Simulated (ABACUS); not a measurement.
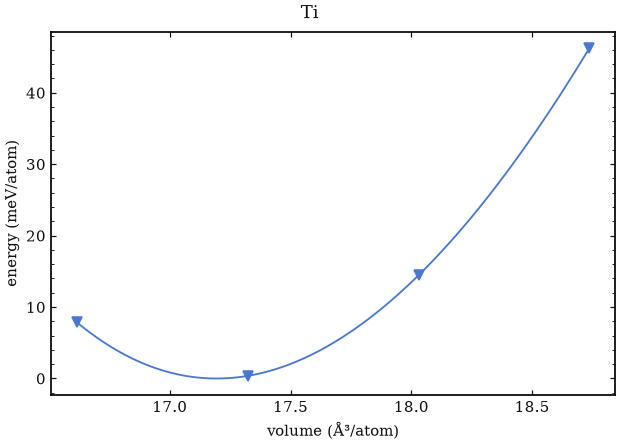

The plot gives the computed energy against volume for Ti, space group Im-3m (No. 229).

Structure:
```
Ti
1.0
    -1.64100    1.64100    1.64100
     1.64100   -1.64100    1.64100
     1.64100    1.64100   -1.64100
Ti
1
Direct
  0.00000 0.00000 0.00000
```

Calculation (ABACUS 3.10.1): DFT in plane waves or numerical atomic orbitals with pseudopotentials, no spin polarisation; energies at scaled volumes of the given cell, shape and fractions fixed, counted from the fit's minimum, third-order Birch-Murnaghan fit. Level: rSCAN.

```json
{"setting": "k mesh", "value": "7×7×7"}
{"setting": "occupations", "value": "Fermi–Dirac"}
{"setting": "smearing width", "value": "0.05 eV"}
{"setting": "potentials", "value": "SG15 ONCV 1.2 PBE"}
{"setting": "wave cutoff", "value": "1320 eV"}
{"setting": "density cutoff", "value": "5279 eV"}
{"setting": "program settings", "value": "basis pw"}
```

From this curve and the settings, what does the calculation give for the pressure at the same points?

The pressure falls from 4.43 GPa at volume 16.62 Å³/atom to −8.99 GPa at 18.74 Å³/atom, and changes sign near 17.20 Å³/atom.

| volume (Å³/atom) | pressure (GPa) |
| --- | --- |
| 16.62 | 4.43 |
| 17.32 | −0.91 |
| 18.03 | −5.35 |
| 18.74 | −8.99 |

Keep in mind: coarse k mesh.

Time and hardware: 5 timed runs behind this (rSCAN equation of state) took 4.4 to 20 s of wall time each (median 5.2 s), on 4 MPI ranks of AMD EPYC 9R45 (Zen 5). Launch command: `OMP_NUM_THREADS=1 mpirun -np 4 abacus > log`. The hosts were shared with other jobs.
